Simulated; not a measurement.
# Magnetic state of EuGe3Ir from several starts

A self-consistent run ends on one state, which hangs on the start. Several orders of EuGe3Ir are therefore started and their energies compared.

Program: an electronic-structure code. Level of theory: PBE with U = 6 eV on Eu f; plane-wave spin-polarised DFT, collinear, PAW, self-consistent single point; PAW set soft_1. Results are calculated unless marked as measured.

### 1. The starting structure

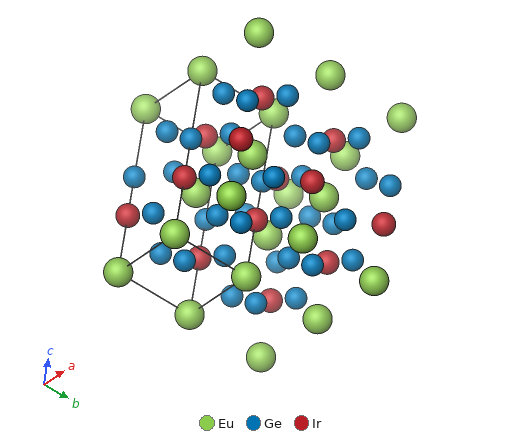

Start, viewed from a free direction; europium green, germanium blue, iridium red. 2×2×1 cells are drawn. This picture shows the conventional cell, with its axes. Some periodic images of atoms are drawn too.

### 2. Order 1, typed as ferro +

The density is converged from the given moments; the state reached depends on that start.

All moments start parallel, the simplest order.

input.yaml

```yaml
crystal:
  lattice:
    - [-2.236154, 2.236154, 5.067373]
    - [2.236154, -2.236154, 5.067373]
    - [2.236154, 2.236154, -5.067373]
  atoms:
    - { symbol: Eu, position: [0.000351, 0.000351, 0.0], spin: 7.0 }
    - { symbol: Ge, position: [0.245076, 0.745076, 0.5] }
    - { symbol: Ge, position: [0.745076, 0.245076, 0.5] }
    - { symbol: Ge, position: [0.584381, 0.584381, 0.0] }
    - { symbol: Ir, position: [0.347716, 0.347716, 0.0] }
magnetization:
  spin_polarized: true
kpoints:
  mp_grid: { grid: [10, 10, 10] }
hamiltonian:
  xc: pbe
  hubbard:
    sites: [{ species: Eu, l: f, u_eff: 6.0 }]
    projectors: ortho-atomic
  pseudopotentials: { kind: paw, paw: { folder: soft_1 } }
scf:
  occupations: { method: fermi_dirac, width: 0.05 }
  lower_state_search: "off"
checkpoint:
  write: ground.run
  compress: false
  write_wavefunctions: false
  write_every: 100000
```

Run with:

```sh
> dft run input.yaml --threads 4 --pin off --max-ram 8192MiB --backend cpu --events-out ev --progress --plain --runs-dir out
```

Numbers of over 12 decimals in the logs are rounded to 6 here.

What it wrote:

```text
Engine: dft, aarch64-unknown-linux-gnu
Pseudopotentials: kind: paw
Pseudopotential: Eu, paw, valence charge 17, recommended cutoff 420 eV (normal), soft_1/Eu.paw
Pseudopotential: Ge, paw, valence charge 14, recommended cutoff 420 eV (normal), soft_1/Ge.paw
Pseudopotential: Ir, paw, valence charge 17, recommended cutoff 420 eV (normal), soft_1/Ir.paw
Functional definition: PBE
  parameter kappa = 0.804
  parameter beta = 0.066725
  exchange = pbe_x(kappa = kappa, mu = beta*pi^2/3)
  correlation = pbe_c(beta = beta)
Crystal: 5 atoms, lattice volume = 101.355 Å³
Basis set: ecut = 420 eV, 1985 PW (Γ)
Bands: 50, of which v1, the nominal top of the filled ones, is band 38 counted from 1 (37 counted from 0)
Symmetry: 8 space group operations
Space group: I4mm (ITA 107), of the structure as read, at distance tolerance 4.7e-5 Å
Magnetic group: BNS 107.227 (UNI 887), of the structure as read, at distance tolerance 4.7e-5 Å
k-points: 102 of 1000 (time reversal used)
Non-local potential: Eu, projectors of the file, l = 0: 3, l = 1: 2, l = 2: 2, l = 3: 3
Non-local potential: Ge, projectors of the file, l = 0: 2, l = 1: 2, l = 2: 3, l = 3: 1
Non-local potential: Ir, projectors of the file, l = 0: 3, l = 1: 2, l = 2: 2, l = 3: 1
PAW form: soft (Blöchl's): semilocal exchange-correlation on the pseudo side does not see the compensation charge
PAW one-centre angular grid: Eu, 590 points (default); XC on 64 Gauss nodes
PAW one-centre angular grid: Ge, 590 points (default); XC on 64 Gauss nodes
PAW one-centre angular grid: Ir, 590 points (default); XC on 64 Gauss nodes
Initial density: superposition of atomic densities (chi_scale 0.1, normalization cell)
Starting moments: Σ|m| = 7 μB on 1 of 5 sites
Initial wavefunctions: pseudopotential atomic-orbital guess
Functional: x = pbe(κ = 0.804, μ = 0.219515), c = pbe(β = 0.066725)
SCF iter   1: F=—  HF=-33589.716107 eV  |F-HF|=—  |Δ(HF+E_count)|=         —  Δρ=1.83e-1 (↑1.83e-1 ↓1.36e-1)  dr2=4.48e0  dr2_m=2.33e1  M=7.216 μB ∫|m|=7.447 μB  β_m=1.00  ethr=3.10e-3  ⟨swp⟩=6.2  Hψ=34986  notcnv=0  defer=6
preconditioner: auto → Kerker (q_TF=auto, 2.600 Å⁻¹)  [metal: Δε(μ)=0.005 eV  Ē_g=18.209 eV  σ=0.050 eV  W_gap=0.02  n_scr=32 (ndim 8)  ℏωp=30.0 eV  f_vac=0.000  D(μ)=1.71/eV (n_scr^D=10)]
spin=Collinear: Kerker preconditioning applied to the charge; magnetization (m = ρ↑ − ρ↓) channel mixes plain (no charge-response kernel on spin).
SCF iter   2: F=—  HF=-33583.669563 eV  |F-HF|=—  |Δ(HF+E_count)|=    6.05e0  Δρ=3.45e-2 (↑3.45e-2 ↓1.66e-2)  dr2=1.51e0  dr2_m=4.11e-1  M=7.042 μB ∫|m|=7.274 μB  β_m=1.00  ethr=3.10e-3  ⟨swp⟩=2.9  Hψ=24352  notcnv=0  defer=961
SCF iter   3: F=—  HF=-33585.727882 eV  |F-HF|=—  |Δ(HF+E_count)|=    2.06e0  Δρ=8.61e-3 (↑8.61e-3 ↓7.30e-3)  dr2=2.77e-1  dr2_m=3.76e-3  M=6.992 μB ∫|m|=7.208 μB  β_m=1.00  ethr=1.99e-3  ⟨swp⟩=3.2  Hψ=16816  notcnv=0  defer=970
SCF iter   4: F=—  HF=-33588.146742 eV  |F-HF|=—  |Δ(HF+E_count)|=    2.42e0  Δρ=4.06e-3 (↑4.06e-3 ↓3.80e-3)  dr2=4.52e-2  dr2_m=5.10e-3  M=6.978 μB ∫|m|=7.176 μB  β_m=0.30  ethr=3.64e-4  ⟨swp⟩=3.3  Hψ=20346  notcnv=0  defer=875
SCF iter   5: F=—  HF=-33589.972384 eV  |F-HF|=—  |Δ(HF+E_count)|=    1.83e0  Δρ=4.04e-3 (↑2.10e-3 ↓4.04e-3)  dr2=1.67e-2  dr2_m=6.23e-3  M=6.981 μB ∫|m|=7.167 μB  β_m=0.30  ethr=5.95e-5  ⟨swp⟩=2.6  Hψ=20089  notcnv=0  defer=868
Mixer restart at iter 5: flushing history
spin-set hold released at iteration 5 (site moments contracting): the magnetisation degrees of freedom join the quasi-Newton model from the next iteration; the mixer history was flushed
SCF iter   6: F=—  HF=-33590.560215 eV  |F-HF|=—  |Δ(HF+E_count)|=   5.88e-1  Δρ=3.86e-3 (↑2.77e-3 ↓3.86e-3)  dr2=6.01e-3  dr2_m=9.16e-3  M=6.975 μB ∫|m|=7.158 μB  β_m=0.60  ethr=2.19e-5  ⟨swp⟩=2.5  Hψ=19458  notcnv=0  defer=865
SCF iter   7: F=—  HF=-33591.282411 eV  |F-HF|=—  |Δ(HF+E_count)|=   7.22e-1  Δρ=1.47e-3 (↑1.09e-3 ↓1.47e-3)  dr2=1.08e-3  dr2_m=1.38e-3  M=6.973 μB ∫|m|=7.150 μB  β_m=0.65  ethr=7.90e-6  ⟨swp⟩=3.5  Hψ=24383  notcnv=0  defer=865
SCF iter   8: F=—  HF=-33591.287247 eV  |F-HF|=—  |Δ(HF+E_count)|=   4.84e-3  Δρ=1.47e-3 (↑1.47e-3 ↓4.80e-4)  dr2=1.57e-3  dr2_m=7.93e-4  M=6.969 μB ∫|m|=7.146 μB  β_m=0.72  ethr=1.42e-6  ⟨swp⟩=2.2  Hψ=17338  notcnv=0  defer=865
SCF iter   9: F=—  HF=-33591.287100 eV  |F-HF|=—  |Δ(HF+E_count)|=   1.47e-4  Δρ=2.37e-4 (↑2.00e-4 ↓2.37e-4)  dr2=2.35e-4  dr2_m=5.25e-6  M=6.973 μB ∫|m|=7.151 μB  β_m=0.69  ethr=1.42e-6  ⟨swp⟩=2.1  Hψ=15862  notcnv=0  defer=861
SCF iter  10: F=—  HF=-33591.287045 eV  |F-HF|=—  |Δ(HF+E_count)|=   5.50e-5  Δρ=1.04e-4 (↑9.26e-5 ↓1.04e-4)  dr2=8.35e-5  dr2_m=1.23e-6  M=6.972 μB ∫|m|=7.151 μB  β_m=0.67  ethr=3.09e-7  ⟨swp⟩=2.7  Hψ=17023  notcnv=0  defer=861
SCF iter  11: F=—  HF=-33591.287042 eV  |F-HF|=—  |Δ(HF+E_count)|=   2.77e-6  Δρ=5.49e-5 (↑5.04e-5 ↓5.49e-5)  dr2=2.20e-5  dr2_m=1.62e-7  M=6.972 μB ∫|m|=7.151 μB  β_m=0.84  ethr=1.10e-7  ⟨swp⟩=2.2  Hψ=16095  notcnv=0  defer=861
SCF iter  12: F=—  HF=-33591.287044 eV  |F-HF|=—  |Δ(HF+E_count)|=   1.53e-6  Δρ=2.05e-5 (↑1.86e-5 ↓2.05e-5)  dr2=2.63e-6  dr2_m=3.43e-8  M=6.973 μB ∫|m|=7.152 μB  β_m=0.81  ethr=2.90e-8  ⟨swp⟩=2.3  Hψ=14119  notcnv=0  defer=861
SCF iter  13: F=—  HF=-33591.287044 eV  |F-HF|=—  |Δ(HF+E_count)|=   1.14e-7  Δρ=6.65e-6 (↑6.52e-6 ↓6.65e-6)  dr2=3.18e-7  dr2_m=1.54e-9  M=6.973 μB ∫|m|=7.152 μB  β_m=0.77  ethr=3.46e-9  ⟨swp⟩=2.1  Hψ=16442  notcnv=0  defer=861
SCF iter  14: F=-33591.287044 eV  HF=-33591.287044 eV  |F-HF|=1.02e-8  |Δ(HF+E_count)|=   2.42e-8  Δρ=3.88e-6 (↑2.63e-6 ↓3.88e-6)  dr2=4.62e-8  dr2_m=1.81e-9  M=6.973 μB ∫|m|=7.152 μB  ethr=1.32e-10  ⟨swp⟩=12.4  Hψ=42585  notcnv=0
SCF 1 converged in 14 iterations: F = -33591.287044 eV  dr2 = 4.62e-8
  greatest PAW one-centre occupation: 1.000 electrons in one spin orbital (limit 2), on the Eu atom at site 0 (counted from 0), in its partial waves of l = 0
SCF converged after 14 iterations
Magnetization: 6.9727 μB (41.4863 up, 34.5137 down)
Absolute magnetization: 7.1495 μB (∫|ρ↑−ρ↓|, with the PAW one-centre terms)
Spin contamination: 0.0666 ħ² per cell (⟨S²⟩ above its minimum at these occupations)
Per-site moments (μB) at R_I (Å): [(6.905226, 1.350963), (-0.010578, 1.017334), (-0.010578, 1.017334), (-0.00801598, 0.989398), (-0.030490, 0.989398)]
Free energy (F): -33591.287044 eV
Harris-Foulkes:  -33591.287044 eV  (|F-HF|=1.02e-8)
Internal energy: -33591.273568 eV  (E = F + TS)
E sigma→0 (E₀):  -33591.280306 eV
Entropy (-TS):   -0.013476 eV (-2.695 meV/atom)
Fermi energy:    13.169383 eV
--- Per-component energies (eV) ---
  E_band       = -501.680697
  E_kinetic    = 1113.341519
  E_local      = -9531.641428  (includes V_loc(G=0)·N_el)
  E_nonlocal   = 1520.020738
  E_hartree    = 4271.610293
  E_xc         = -593.636487
  E_vxc        = -625.518918  (∫ρ·V_xc dr)
  E_hubbard    = 0.230845  (on-site DFT+U / exact-exchange correction)
  E_vhub       = -20.372643  (the Hubbard potential's part of the band-sum identity)
  E_paw        = -21770.637666  (= ΣΔE_a)
  E_vpaw       = -1500.737920  (= ΣTr[D̂ρ^β])
  E_aug_tail   = 0.000416  (compensation charges beyond the density's cutoff)
  E_ewald      = -8600.561797
  E_smearing   = -0.013476  (= −TS)
  E_closure    = -0.000000  (closes the sum)
  Σ components = -33591.287044   (vs F -33591.287044, Δ=0.00e0)
Occupation matrices written to <dir>
```

Elapsed: 48 s, on 4 threads of Arm Neoverse V1, shared host; peak memory 1.1 GiB; 3.1 min of CPU time.

Site moment by atom:

| atom | site moment (μB) |
| --- | --- |
| Eu1 | 6.91 |
| Ge2 | -0.01 |
| Ge3 | -0.01 |
| Ge4 | -0.01 |
| Ir5 | -0.03 |

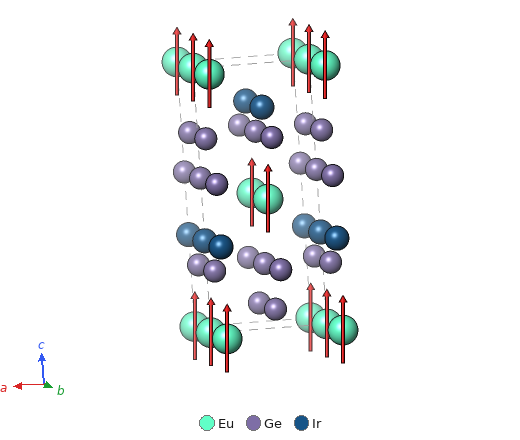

Site moment as arrows, the longest 6.91 μB. Up and down stand for the sign. Arrows give size and sign along the axis of quantisation, drawn up and down the page. 1×2×1 conventional cells are drawn. Some periodic images of atoms are drawn too.

The run ends ferromagnetic, with moments up to 6.91 μB.

### 3. Order 2, typed as antiferro q=(0,0,1/2) +−

Wavevectors q are in fractions of the reciprocal vectors of the first cell as typed.

Opposed moments come next; the k mesh has the same density, so that energies compare.

The cell is doubled to 10 atoms to hold this order.

input.yaml, the sections that differ from step 2:

```yaml
crystal:
  lattice:
    - [-2.236154, 2.236154, 5.067373]
    - [2.236154, -2.236154, 5.067373]
    - [4.472308, 4.472308, -10.134746]
  atoms:
    - { symbol: Eu, position: [0.000351, 0.000351, 0.0], spin: 7.0 }
    - { symbol: Eu, position: [0.000351, 0.000351, 0.5], spin: -7.0 }
    - { symbol: Ge, position: [0.245076, 0.745076, 0.25] }
    - { symbol: Ge, position: [0.245076, 0.745076, 0.75] }
    - { symbol: Ge, position: [0.745076, 0.245076, 0.25] }
    - { symbol: Ge, position: [0.745076, 0.245076, 0.75] }
    - { symbol: Ge, position: [0.584381, 0.584381, 0.0] }
    - { symbol: Ge, position: [0.584381, 0.584381, 0.5] }
    - { symbol: Ir, position: [0.347716, 0.347716, 0.0] }
    - { symbol: Ir, position: [0.347716, 0.347716, 0.5] }
kpoints:
  mp_grid: { grid: [10, 10, 5] }
# magnetization, hamiltonian, scf, checkpoint: as in step 2
```

What it wrote:

```text
[...]
Crystal: 10 atoms, lattice volume = 202.711 Å³
Basis set: ecut = 420 eV, 3943 PW (Γ)
Bands: 100, of which v1, the nominal top of the filled ones, is band 76 counted from 1 (75 counted from 0)
Symmetry: 4 space group operations
[...]
k-points: 93 of 500 (time reversal used)
[...]
Starting moments: Σ|m| = 14 μB on 2 of 10 sites
Starting magnetic order: antiferromagnet; a translation exchanges its spin sublattices: spin-degenerate at every k-point
[...]
SCF iter   1: F=—  HF=-67179.522528 eV  |F-HF|=—  |Δ(HF+E_count)|=         —  Δρ=1.61e-1 (↑1.61e-1 ↓1.61e-1)  dr2=8.97e0  dr2_m=4.67e1  M=0.000 μB ∫|m|=14.846 μB  β_m=1.00  ethr=3.10e-3  ⟨swp⟩=5.8  Hψ=32188  notcnv=0  defer=56
[...]
SCF iter  15: F=-67182.577648 eV  HF=-67182.577648 eV  |F-HF|=9.88e-9  |Δ(HF+E_count)|=   2.26e-8  Δρ=1.21e-6 (↑1.21e-6 ↓1.21e-6)  dr2=9.93e-9  dr2_m=1.47e-9  M=0.000 μB ∫|m|=14.276 μB  ethr=6.58e-11  ⟨swp⟩=12.8  Hψ=43247  notcnv=0
SCF 1 converged in 15 iterations: F = -67182.577648 eV  dr2 = 9.93e-9
[...]
SCF converged after 15 iterations
Magnetization: 0.0000 μB (76.0000 up, 76.0000 down)
Absolute magnetization: 14.2797 μB (∫|ρ↑−ρ↓|, with the PAW one-centre terms)
[...]
Per-site moments (μB) at R_I (Å): [(6.911932, 1.350963), (-6.911932, 1.350963), (-3.1475075756409583e-16, 1.017334), (9.815720944137575e-17, 1.017334), (1.345808824021672e-16, 1.017334), (-1.7974558356836874e-16, 1.017334), (0.00158893, 0.989398), (-0.00158893, 0.989398), (-0.0089765, 0.989398), (0.0089765, 0.989398)]
Free energy (F): -67182.577648 eV
[...]
Internal energy: -67182.550747 eV  (E = F + TS)
E sigma→0 (E₀):  -67182.564198 eV
Entropy (-TS):   -0.026901 eV (-2.690 meV/atom)
Fermi energy:    13.171080 eV
[...]
Occupation matrices written to <dir>
```

Elapsed: 98 s, on 4 threads; peak memory 2.8 GiB.

Site moment by atom:

| atom | site moment (μB) |
| --- | --- |
| Eu1 | 6.91 |
| Eu2 | -6.91 |
| Ge3 | 0.00 |
| Ge4 | 0.00 |
| Ge5 | 0.00 |
| Ge6 | 0.00 |
| Ge7 | 0.00 |
| Ge8 | 0.00 |
| Ir9 | -0.01 |
| Ir10 | 0.01 |

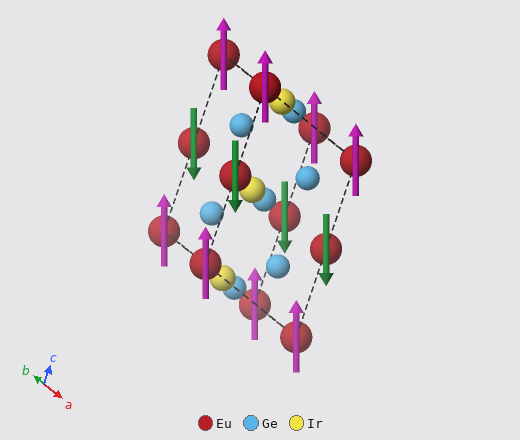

Site moment as arrows, the longest 6.91 μB. Up and down stand for the sign. Arrows give size and sign along the axis of quantisation, drawn up and down the page. The two directions have two colours. Some periodic images of atoms are drawn too.

The run ends antiferromagnetic, with moments up to 6.91 μB, 0.356 meV an atom below the first run in free energy.

### 4. Run 3 (antiferro q=(1/2,1/2,1/2) +−)

A self-consistent run from these starting moments shows which magnetic state they lead to.

The cell is doubled to 10 atoms to hold this order.

This run holds the same structure in another cell (a 5.973 → 11.946 Å, b 5.973 → 10.135 Å, c 11.946 → 4.472 Å, α 136.0 → 90.0°, β 136.0 → 68.0°, γ 63.9 → 32.0°).

input.yaml, the sections that differ from step 3:

```yaml
crystal:
  lattice:
    - [-4.472308, 4.472308, 10.134746]
    - [0.0, 0.0, 10.134746]
    - [0.0, 4.472308, 0.0]
  atoms:
    - { symbol: Eu, position: [0.0, 0.000351, 0.0], spin: 7.0 }
    - { symbol: Eu, position: [0.5, 0.000351, 0.0], spin: -7.0 }
    - { symbol: Ge, position: [0.5, 0.745076, 0.5] }
    - { symbol: Ge, position: [0.0, 0.745076, 0.5] }
    - { symbol: Ge, position: [0.0, 0.245076, 0.5] }
    - { symbol: Ge, position: [0.5, 0.245076, 0.5] }
    - { symbol: Ge, position: [0.0, 0.584381, 0.0] }
    - { symbol: Ge, position: [0.5, 0.584381, 0.0] }
    - { symbol: Ir, position: [0.0, 0.347716, 0.0] }
    - { symbol: Ir, position: [0.5, 0.347716, 0.0] }
kpoints:
  mp_grid: { grid: [5, 10, 10] }
# magnetization, hamiltonian, scf, checkpoint: as in step 3
```

What it wrote:

```text
[...]
Free energy (F): -67182.579714 eV
[...]
Internal energy: -67182.552928 eV  (E = F + TS)
E sigma→0 (E₀):  -67182.566321 eV
Entropy (-TS):   -0.026785 eV (-2.679 meV/atom)
Fermi energy:    13.167598 eV
[...]
Occupation matrices written to <dir>
[key lines of the parts left out:]
SCF converged after 15 iterations
Magnetization: 0.0000 μB (76.0000 up, 76.0000 down)
```

Wall time 81 s (4 threads); peak memory 2.1 GiB.

(Part 1 of 2 ends here.)

[Logs and program files are shortened in this print: banners, set-up blocks, solver, clock and traceback lines can be left out without a mark of their own.]

[Logs are printed without paths, hosts, clocks, repeated set-up lines and the standing remarks that a program may print on its own settings, such as how far it seeks lower states.]

[Hosts, paths, dates, database ids (printed as entryN), source tags and the programs' standing remarks are cut or masked in the printed files.]

[Where a cell is said to come from a database of computed structures, the database is the Materials Project.]
